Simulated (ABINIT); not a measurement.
## CaF2 (Fluorite): G0W0 in ABINIT against the bands in the self-energy

Aim: move the bands in the self-energy of a G0W0 run on CaF2 (Fluorite) over a wide range.

Calculated with ABINIT 10.8.3; LDA and many-body steps on it, plane waves.

## (1) The structure

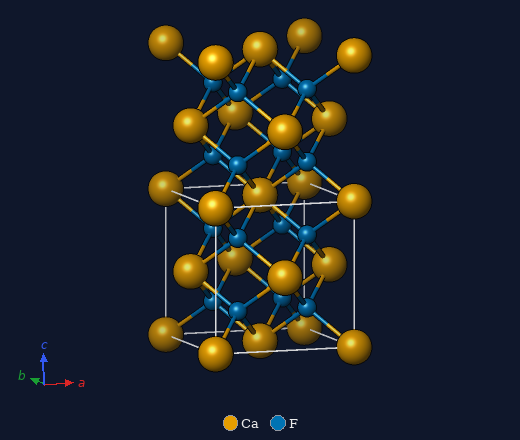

Start, viewed slightly off an axis; calcium orange, fluorine blue. 1×1×2 cells are drawn. This picture shows the conventional cell, with its axes. Some periodic images of atoms are drawn too.

The cell and positions come from the Crystallography Open Database and are kept as given unless a step says otherwise.

## (2) Screening, 4×4×4 mesh, 78 bands, screening to 176.9 eV

This step: ABINIT 10.8.3; RPA screening on LDA, plane waves, norm-conserving pseudopotentials.

The RPA dielectric matrix is built and inverted for each q.

File run.abi:

```
acell 3*1.0 Angstrom
rprim 
  0.000000000000 2.731000000000 2.731000000000
  2.731000000000 0.000000000000 2.731000000000
  2.731000000000 2.731000000000 -0.000000000000
ntypat 2
znucl 20 9
natom 3
typat 1 2 2
xred 
  0.000000000000 0.000000000000 0.000000000000
  0.250000000000 0.250000000000 0.250000000000
  0.750000000000 0.750000000000 0.750000000000
pp_dirpath "pseudos"
pseudos "Ca.upf, F.upf"
ecut 36
ngkpt 4 4 4
nshiftk 1
shiftk 0 0 0
kptopt 1
chksymbreak 0
istwfk *1
occopt 1
irdwfk 1
optdriver 3
nband 78
ecuteps 6.5
inclvkb 2
awtr 1
symchi 1
indata_prefix "in"
outdata_prefix "out"
tmpdata_prefix "tmp"
```

Launch:

```bash
> OMP_NUM_THREADS=1 mpirun -n 4 abinit run.abi > log
```

The program printed:

```text
.Version 10.8.3 of ABINIT. v10.8.2 released Aug 2026.

 Symmetries : space group Fm -3 m (#225); Bravais cF (face-center cubic)
[... echo of the input left out ...]
== DATASET  1 ==================================================================
-   mpi_nproc: 4, omp_nthreads: 1 (-1 if OMP is not activated)

--- !DatasetInfo
iteration_state: {dtset: 1, }
dimensions: {natom: 3, nkpt: 8, mband: 78, nsppol: 1, nspinor: 1, nspden: 1, mpw: 2874, }
cutoff_energies: {ecut:  36.0, pawecutdg:  -1.0, }
electrons: {nelect:   2.40000000E+01, charge:   0.00000000E+00, occopt:   1.00000000E+00, tsmear:   1.00000000E-02, }

 SCREENING: Calculation of the susceptibility and dielectric matrices

 Based on a program developped by R.W. Godby, V. Olevano, G. Onida, and L. Reining.
 Incorporated in ABINIT by V. Olevano, G.-M. Rignanese, and M. Torrent.
.Using double precision arithmetic ; gwpc =  8

[... cell and pseudopotentials left out ...]
--------------------------------------------------------------------------------

 ==== K-mesh for the wavefunctions ====
 Number of points in the irreducible wedge :     8
[... list of points left out ...]
 Together with 48 symmetry operations and time-reversal symmetry
 yields    64 points in the full Brillouin Zone.

 ==== Q-mesh for the screening function ====
 Number of points in the irreducible wedge :     8
[... list of points left out ...]
 Together with 48 symmetry operations and time-reversal symmetry
 yields    64 points in the full Brillouin Zone.

 setmesh: FFT mesh size selected  =    27x   27x   27
          total number of points  =        19683

 vcoul_init : cutoff-mode = AUXILIARY_FUNCTION
 q-points for optical limit:   1
     1)      0.000010    0.000020    0.000030

- screening: taking advantage of time-reversal symmetry
- Maximum band index for partially occupied states nbvw = 12
- Remaining bands to be divided among processors   nbcw = 66
- Number of bands treated by each node ~16

 Number of electrons calculated from density =   24.0000; Expected =   24.0000
 average of density, n =  0.087301
 r_s =    1.3984
 omega_plasma =   28.5013 [eV]

 calculating chi0 at frequencies [eV] :
  1    0.000000E+00    0.000000E+00
  2    0.000000E+00    2.850135E+01

--------------------------------------------------------------------------------
  q-point number  1        q = ( 0.000000, 0.000000, 0.000000) [r.l.u.]
--------------------------------------------------------------------------------
[... chi0 elements left out ...]
 For q-point:  0.000010 0.000020 0.000030
  dielectric constant =   2.2403
  dielectric constant without local fields =   2.4226

  Average fulfillment of the sum rule on Im[epsilon] for q-point    1 :     53.59  [%]
[... wings left out ...]
  q-point number  2        q = ( 0.250000, 0.000000, 0.000000) [r.l.u.]
--------------------------------------------------------------------------------
[... chi0 elements left out ...]
  Average fulfillment of the sum rule on Im[epsilon] for q-point    2 :     66.02  [%]

 [... 6 further q-points ...]
```

Wall time 20 s (4 MPI ranks of Arm Neoverse V1, shared host); peak memory 0.65 GiB.

This step gave:

```
ε∞ with local fields, on this mesh, along the program's q direction : 2.240
the same without local fields                                       : 2.423
plasma frequency                                                    : 28.50 eV
plane waves in the screening matrix                                 : 229
```

Local fields lower ε∞ by 8 %. On a Γ-centred mesh this coarse the value itself is usually too large, while a short band sum pulls it down.

## (3) 20 bands

This step: G0W0 on LDA, plane waves, norm-conserving pseudopotentials.

Changes to run.abi since step 2:

```diff
@@ -24,8 +24,17 @@
 irdwfk 1
-optdriver 3
-nband 78
+optdriver 4
+nband 20
+gwcalctyp 0
+ecutsigx 36
+symsigma 1
+nkptgw 2
+kptgw 
+  0.5000000000 0.5000000000 0.0000000000
+  0.0000000000 0.0000000000 0.0000000000
+bdgw 
+  10 14
+  10 15
 ecuteps 6.5
-inclvkb 2
-awtr 1
-symchi 1
+irdscr 1
+ppmodel 1
 indata_prefix "in"
```

The program printed:

```text
.Version 10.8.3 of ABINIT. v10.8.2 released Aug 2026.

 Symmetries : space group Fm -3 m (#225); Bravais cF (face-center cubic)
[... echo of the input left out ...]
== DATASET  1 ==================================================================
-   mpi_nproc: 4, omp_nthreads: 1 (-1 if OMP is not activated)

--- !DatasetInfo
iteration_state: {dtset: 1, }
dimensions: {natom: 3, nkpt: 8, mband: 20, nsppol: 1, nspinor: 1, nspden: 1, mpw: 2874, }
cutoff_energies: {ecut:  36.0, pawecutdg:  -1.0, }
electrons: {nelect:   2.40000000E+01, charge:   0.00000000E+00, occopt:   1.00000000E+00, tsmear:   1.00000000E-02, }

 SIGMA: Calculation of the GW corrections

 Based on a program developped by R.W. Godby, V. Olevano, G. Onida, and L. Reining.
 Incorporated in ABINIT by V. Olevano, G.-M. Rignanese, and M. Torrent.
.Using double precision arithmetic ; gwpc =  8

[... cell and pseudopotentials left out ...]
--------------------------------------------------------------------------------

 ==== K-mesh for the wavefunctions ====
 Number of points in the irreducible wedge :     8
[... list of points left out ...]
 Together with 48 symmetry operations and time-reversal symmetry
 yields    64 points in the full Brillouin Zone.

 ==== Q-mesh for screening function ====
 Number of points in the irreducible wedge :     8
[... list of points left out ...]
 Together with 48 symmetry operations and time-reversal symmetry
 yields    64 points in the full Brillouin Zone.

 vcoul_init : cutoff-mode = AUXILIARY_FUNCTION
 q-points for optical limit:   1
     1)      0.000010    0.000020    0.000030
 setmesh: FFT mesh size selected  =    40x   40x   40
          total number of points  =        64000

 Number of electrons calculated from density =   24.0000; Expected =   24.0000
 average of density, n =  0.087301
 r_s =    1.3984
 omega_plasma =   28.5013 [eV]

 === KS Band Gaps ===
  >>>> For spin  1
   Minimum direct gap =   7.2058 [eV], located at k-point      :   0.0000  0.0000  0.0000
   Fundamental gap    =   6.9483 [eV], Top of valence bands at :   0.5000  0.5000  0.0000
                                       Bottom of conduction at :   0.0000  0.0000  0.0000
 SIGMA fundamental parameters:
 PLASMON POLE MODEL  1
 number of plane-waves for SigmaX                 2741
 number of plane-waves for SigmaC and W            229
 number of plane-waves for wavefunctions          2741
 number of bands                                    20
 number of independent spin polarizations            1
 number of spinorial components                      1
 number of k-points in IBZ                           8
 number of q-points in IBZ                           8
 number of symmetry operations                      48
 number of k-points in BZ                           64
 number of q-points in BZ                           64
 number of frequencies for dSigma/dE                 9
 frequency step for dSigma/dE [eV]                0.25
 number of omega for Sigma on real axis              0
 max omega for Sigma on real axis  [eV]           0.00
 zcut for avoiding poles [eV]                     0.10

 EPSILON^-1 parameters (SCR file):
 dimension of the eps^-1 matrix on file            229
 dimension of the eps^-1 matrix used               229
 number of plane-waves for wavefunctions          2741
 number of bands                                    78
 number of q-points in IBZ                           8
 number of frequencies                               2
 number of real frequencies                          1
 number of imag frequencies                          1

 matrix elements of self-energy operator (all in [eV])

 Perturbative Calculation

--- !SelfEnergy_ee
iteration_state: {dtset: 1, }
kpoint     : [   0.500,    0.500,    0.000, ]
spin       : 1
KS_gap     :    7.900
QP_gap     :   12.710
Delta_QP_KS:    4.810
data: !SigmaeeData |
     Band     E0 <VxcDFT>   SigX SigC(E0)      Z dSigC/dE  Sig(E)    E-E0       E
       10   0.379 -22.250 -29.925   6.124   0.820  -0.220 -23.521  -1.272  -0.893
       11   0.379 -22.250 -29.925   6.124   0.820  -0.220 -23.521  -1.272  -0.893
       12   0.748 -22.832 -30.578   6.237   0.820  -0.220 -24.069  -1.237  -0.489
       13   8.648 -13.450  -7.309  -2.115   0.888  -0.127  -9.877   3.573  12.221
       14  10.204 -15.967  -8.353  -2.465   0.885  -0.130 -11.408   4.559  14.763

--- !SelfEnergy_ee
iteration_state: {dtset: 1, }
kpoint     : [   0.000,    0.000,    0.000, ]
spin       : 1
KS_gap     :    7.206
QP_gap     :   10.917
Delta_QP_KS:    3.711
data: !SigmaeeData |
     Band     E0 <VxcDFT>   SigX SigC(E0)      Z dSigC/dE  Sig(E)    E-E0       E
       10   0.490 -22.410 -30.152   6.166   0.820  -0.219 -23.703  -1.293  -0.803
       11   0.490 -22.410 -30.152   6.166   0.820  -0.219 -23.703  -1.293  -0.803
       12   0.490 -22.410 -30.152   6.166   0.820  -0.219 -23.703  -1.293  -0.803
       13   7.696 -10.137  -5.238  -2.212   0.900  -0.111  -7.719   2.418  10.114
       14   9.815 -14.791  -7.132  -2.545   0.888  -0.126 -10.250   4.541  14.356
       15   9.815 -14.791  -7.132  -2.545   0.888  -0.126 -10.250   4.541  14.356

== END DATASET(S) ==============================================================
================================================================================

 -outvars: echo values of variables after computation  --------
           etotal      0.0000000000E+00
            nband          20
             nkpt           8
          spgroup         225
 [... the other variables as echoed above ...]

 Calculation completed.
```

The job ended after 4.2 s (4 MPI ranks; peak memory 0.63 GiB).

Numbers from this step:

```
G0W0 gap on the points computed              : 10.60 eV
starting gap on the mesh                     : 6.948 eV
k of the valence top                         : 0.5, 0.5, 0
k of the conduction bottom                   : 0, 0, 0
Z at the valence top                         : 0.82
Z at the conduction bottom                   : 0.9
least direct G0W0 gap on the computed points : 10.92 eV
```

## (4) 28 bands

The self-energy is evaluated for the states that the input lists, and the levels follow from it, in one-shot runs by the linearised quasiparticle equation.

Changes to run.abi since step 3:

```diff
@@ -25,3 +25,3 @@
 optdriver 4
-nband 20
+nband 28
 gwcalctyp 0
```

The program printed:

```text
.Version 10.8.3 of ABINIT. v10.8.2 released Aug 2026.

 Symmetries : space group Fm -3 m (#225); Bravais cF (face-center cubic)
[... echo of the input left out ...]
== DATASET  1 ==================================================================
-   mpi_nproc: 4, omp_nthreads: 1 (-1 if OMP is not activated)

--- !DatasetInfo
iteration_state: {dtset: 1, }
dimensions: {natom: 3, nkpt: 8, mband: 28, nsppol: 1, nspinor: 1, nspden: 1, mpw: 2874, }
cutoff_energies: {ecut:  36.0, pawecutdg:  -1.0, }
electrons: {nelect:   2.40000000E+01, charge:   0.00000000E+00, occopt:   1.00000000E+00, tsmear:   1.00000000E-02, }

 SIGMA: Calculation of the GW corrections

 Based on a program developped by R.W. Godby, V. Olevano, G. Onida, and L. Reining.
 Incorporated in ABINIT by V. Olevano, G.-M. Rignanese, and M. Torrent.
.Using double precision arithmetic ; gwpc =  8

[... cell and pseudopotentials left out ...]
--------------------------------------------------------------------------------

 ==== K-mesh for the wavefunctions ====
 Number of points in the irreducible wedge :     8
[... list of points left out ...]
 Together with 48 symmetry operations and time-reversal symmetry
 yields    64 points in the full Brillouin Zone.

 ==== Q-mesh for screening function ====
 Number of points in the irreducible wedge :     8
[... list of points left out ...]
 Together with 48 symmetry operations and time-reversal symmetry
 yields    64 points in the full Brillouin Zone.

 vcoul_init : cutoff-mode = AUXILIARY_FUNCTION
 q-points for optical limit:   1
     1)      0.000010    0.000020    0.000030
 setmesh: FFT mesh size selected  =    40x   40x   40
          total number of points  =        64000

 Number of electrons calculated from density =   24.0000; Expected =   24.0000
[...]
number of omega for Sigma on real axis              0
 max omega for Sigma on real axis  [eV]           0.00
 zcut for avoiding poles [eV]                     0.10

 EPSILON^-1 parameters (SCR file):
 dimension of the eps^-1 matrix on file            229
 dimension of the eps^-1 matrix used               229
 number of plane-waves for wavefunctions          2741
 number of bands                                    78
 number of q-points in IBZ                           8
 number of frequencies                               2
 number of real frequencies                          1
 number of imag frequencies                          1

 matrix elements of self-energy operator (all in [eV])

 Perturbative Calculation

--- !SelfEnergy_ee
iteration_state: {dtset: 1, }
kpoint     : [   0.500,    0.500,    0.000, ]
spin       : 1
KS_gap     :    7.900
QP_gap     :   12.592
Delta_QP_KS:    4.692
data: !SigmaeeData |
     Band     E0 <VxcDFT>   SigX SigC(E0)      Z dSigC/dE  Sig(E)    E-E0       E
       10   0.379 -22.250 -29.925   5.819   0.817  -0.225 -23.765  -1.516  -1.137
       11   0.379 -22.250 -29.925   5.819   0.817  -0.225 -23.765  -1.516  -1.137
       12   0.748 -22.832 -30.578   5.924   0.816  -0.225 -24.319  -1.487  -0.739
[...]
--- !SelfEnergy_ee
iteration_state: {dtset: 1, }
kpoint     : [   0.000,    0.000,    0.000, ]
spin       : 1
KS_gap     :    7.206
QP_gap     :   10.723
Delta_QP_KS:    3.517
data: !SigmaeeData |
     Band     E0 <VxcDFT>   SigX SigC(E0)      Z dSigC/dE  Sig(E)    E-E0       E
[...]
14   9.815 -14.791  -7.132  -2.970   0.881  -0.135 -10.660   4.131  13.945
       15   9.815 -14.791  -7.132  -2.970   0.881  -0.135 -10.660   4.131  13.945

== END DATASET(S) ==============================================================
================================================================================

 -outvars: echo values of variables after computation  --------
           etotal      0.0000000000E+00
            nband          28
             nkpt           8
          spgroup         225
 [... the other variables as echoed above ...]

 Calculation completed.
```

Wall time 4.8 s (4 MPI ranks); peak memory 0.63 GiB; 19 s of CPU time.

Numbers from this step:

| Property | Result |
| --- | --- |
| G0W0 gap on the points computed | 10.40 eV |
| starting gap on the mesh | 6.948 eV |
| k of the valence top | 0.5, 0.5, 0 |
| k of the conduction bottom | 0, 0, 0 |
| Z at the valence top | 0.816 |
| Z at the conduction bottom | 0.892 |
| least direct G0W0 gap on the computed points | 10.72 eV |

The gap on the mesh goes from 6.95 eV to 10.40 eV, a correction of +3.45 eV.

## (5) 50 bands

Changes to run.abi since step 4:

```diff
@@ -25,3 +25,3 @@
 optdriver 4
-nband 28
+nband 50
 gwcalctyp 0
```

The program printed:

```text
.Version 10.8.3 of ABINIT. v10.8.2 released Aug 2026.

 Symmetries : space group Fm -3 m (#225); Bravais cF (face-center cubic)
[... echo of the input left out ...]
== DATASET  1 ==================================================================
-   mpi_nproc: 4, omp_nthreads: 1 (-1 if OMP is not activated)

--- !DatasetInfo
iteration_state: {dtset: 1, }
dimensions: {natom: 3, nkpt: 8, mband: 50, nsppol: 1, nspinor: 1, nspden: 1, mpw: 2874, }
cutoff_energies: {ecut:  36.0, pawecutdg:  -1.0, }
[...]
Band     E0 <VxcDFT>   SigX SigC(E0)      Z dSigC/dE  Sig(E)    E-E0       E
[...]
14   9.815 -14.791  -7.132  -3.466   0.875  -0.143 -11.121   3.670  13.485
       15   9.815 -14.791  -7.132  -3.466   0.875  -0.143 -11.121   3.670  13.485

== END DATASET(S) ==============================================================
================================================================================

 -outvars: echo values of variables after computation  --------
           etotal      0.0000000000E+00
            nband          50
             nkpt           8
          spgroup         225
 [... the other variables as echoed above ...]

 Calculation completed.
```

Elapsed: 6.6 s, on 4 MPI ranks; peak memory 0.64 GiB; 26 s of CPU time.

This step gave:

```
G0W0 gap on the points computed              : 10.48 eV
starting gap on the mesh                     : 6.948 eV
k of the valence top                         : 0.5, 0.5, 0
k of the conduction bottom                   : 0, 0, 0
least direct G0W0 gap on the computed points : 10.79 eV
```

Against the run before, the gap moves by +0.074 eV.

## (6) 78 bands

Changes to run.abi since step 5:

```diff
@@ -25,3 +25,3 @@
 optdriver 4
-nband 50
+nband 78
 gwcalctyp 0
```

The program printed:

```text
.Version 10.8.3 of ABINIT. v10.8.2 released Aug 2026.

 Symmetries : space group Fm -3 m (#225); Bravais cF (face-center cubic)
[... echo of the input left out ...]
== DATASET  1 ==================================================================
-   mpi_nproc: 4, omp_nthreads: 1 (-1 if OMP is not activated)

--- !DatasetInfo
iteration_state: {dtset: 1, }
dimensions: {natom: 3, nkpt: 8, mband: 78, nsppol: 1, nspinor: 1, nspden: 1, mpw: 2874, }
cutoff_energies: {ecut:  36.0, pawecutdg:  -1.0, }
[...]
Band     E0 <VxcDFT>   SigX SigC(E0)      Z dSigC/dE  Sig(E)    E-E0       E
[...]
14   9.815 -14.791  -7.132  -3.724   0.873  -0.145 -11.356   3.436  13.250
       15   9.815 -14.791  -7.132  -3.724   0.873  -0.145 -11.356   3.436  13.250

== END DATASET(S) ==============================================================
================================================================================

 -outvars: echo values of variables after computation  --------
           etotal      0.0000000000E+00
            nband          78
             nkpt           8
          spgroup         225
 [... the other variables as echoed above ...]

 Calculation completed.
```

The job ended after 8.6 s (4 MPI ranks; peak memory 0.65 GiB).

This step gave:

```
G0W0 gap on the points computed              : 10.57 eV
starting gap on the mesh                     : 6.948 eV
k of the valence top                         : 0.5, 0.5, 0
k of the conduction bottom                   : 0, 0, 0
least direct G0W0 gap on the computed points : 10.88 eV
```

Against the run before, the gap moves by +0.093 eV.

## (7) Side by side

Times are wall times on 4 MPI ranks of Arm Neoverse V1, shared host, good to a factor of about two. A run's time includes the screening step that it read.

| run | mesh | bands | screening cutoff (eV) | DFT gap (eV) | gap on the mesh (eV) | direct (eV) | ε∞ used | time |
| --- | --- | --- | --- | --- | --- | --- | --- | --- |
| 20 bands | 4×4×4 | 20 | 176.9 | 6.948 | 10.603 | 10.917 | 2.24 | 24 s |
| 28 bands | 4×4×4 | 28 | 176.9 | 6.948 | 10.402 | 10.722 | 2.24 | 25 s |
| 50 bands | 4×4×4 | 50 | 176.9 | 6.948 | 10.476 | 10.789 | 2.24 | 27 s |
| 78 bands | 4×4×4 | 78 | 176.9 | 6.948 | 10.569 | 10.877 | 2.24 | 29 s |

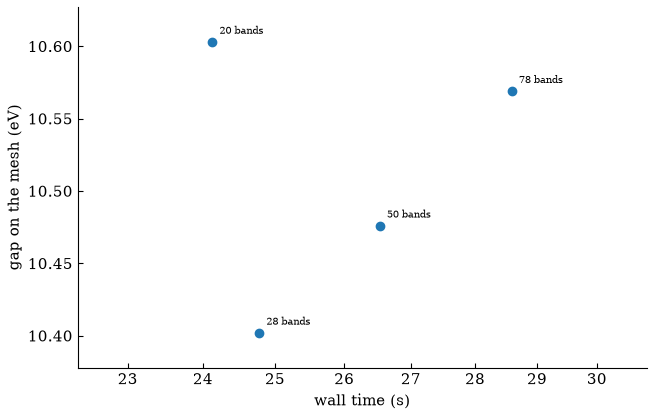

Result against wall time.

## (8) Outcome

- 20 bands: 10.603 eV
- 28 bands: 10.402 eV
- 50 bands: 10.476 eV
- 78 bands: 10.569 eV
- known limits: not at the basis limit; coarse k mesh

The setting moved: bands in the self-energy. From 20 bands to 78 bands the gap moves by −0.03 eV, not steadily: it passes through 10.40 eV. The last step still moves it by +0.093 eV. Bands and screening cutoff are coupled, so a series along one setting does not show full convergence. Bands and cutoff are finite, so the gap is not at the basis limit. The miss can reach some tenths of an eV and take either sign; the mesh is an error of its own. In the G0W0 runs levels were corrected at 2 k points alone, so a gap called «on the mesh» is the least over those, and an edge elsewhere would be missed. The 4×4×4 mesh is coarse for this cell, which bears on the long-range parts of exchange and screening.

[Paths, hosts, dates, memory and timing lines, banners, echoed tables and standing remarks are left out of the program output.]

[Logs are printed without paths, hosts, clocks, repeated set-up lines and the standing remarks that a program may print on its own settings, such as how far it seeks lower states.]

[Runs of the session that timed out or met a known fault of the program may be left out.]

[Hosts, paths, dates, database ids (printed as entryN), source tags and the programs' standing remarks are cut or masked in the printed files.]

[G0W0 gaps are taken among the corrected bands and points alone; a level outside them can change the order at an edge.]

[Where the unnamed code stands beside ABINIT at settings called matched, ABINIT's density can come from a denser mesh and the files from another edition; pairs whose starting gaps differed by over 0.03 eV were left out, so agreement reads better than it is.]
